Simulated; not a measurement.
# Relaxation around a V interstitial in Li₃VO₄

A V interstitial in Li₃VO₄, a crystal with space group Pmn2₁: charge state +4, in a supercell of 65 atoms whose total spin moment was set to 1 μB. The atoms were relaxed with PBEsol.

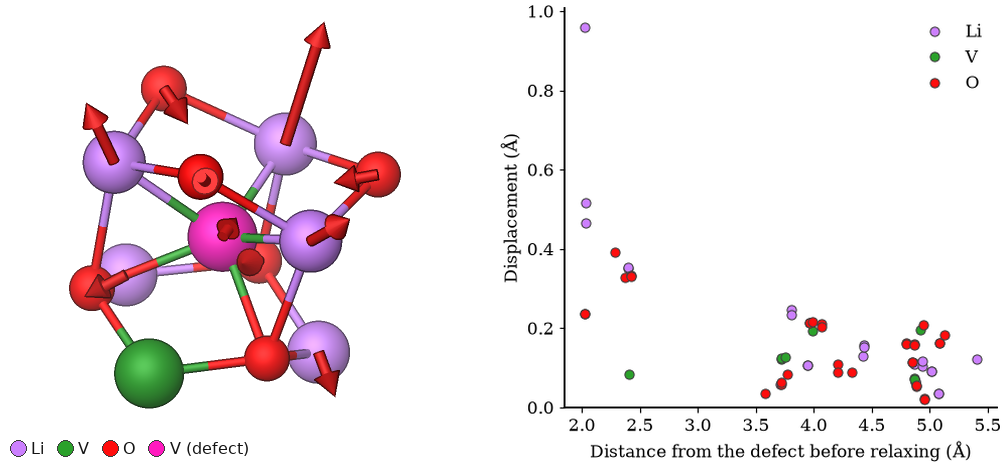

Left: the surroundings of the defect before relaxing, with arrows 2 times as long as the displacements. Right: how far each other atom moves.

The nearest neighbours of the V atom are three Li and two O. Some of them move toward it and others away: Li from 2.02–2.03 Å to 2.48–2.56 Å; O from 2.02 Å to 1.96–1.97 Å. Four O and one Li from farther out come as near as that, 1.76–2.68 Å away. V itself leaves the site's centre by 0.24 Å. The largest displacement of another atom is 0.96 Å; beyond 4.8 Å, half the shortest distance between a defect and its periodic image, no atom moves by more than 0.21 Å.

Cost of the run (relaxation of atoms, PBEsol, spin-polarised, Li24V9O32, 65 atoms, charge +4, k-mesh 1×1×1, cutoff 420 eV): 3.4 min of wall time on 4 threads of Intel Xeon 6975P-C (Granite Rapids), shared host.
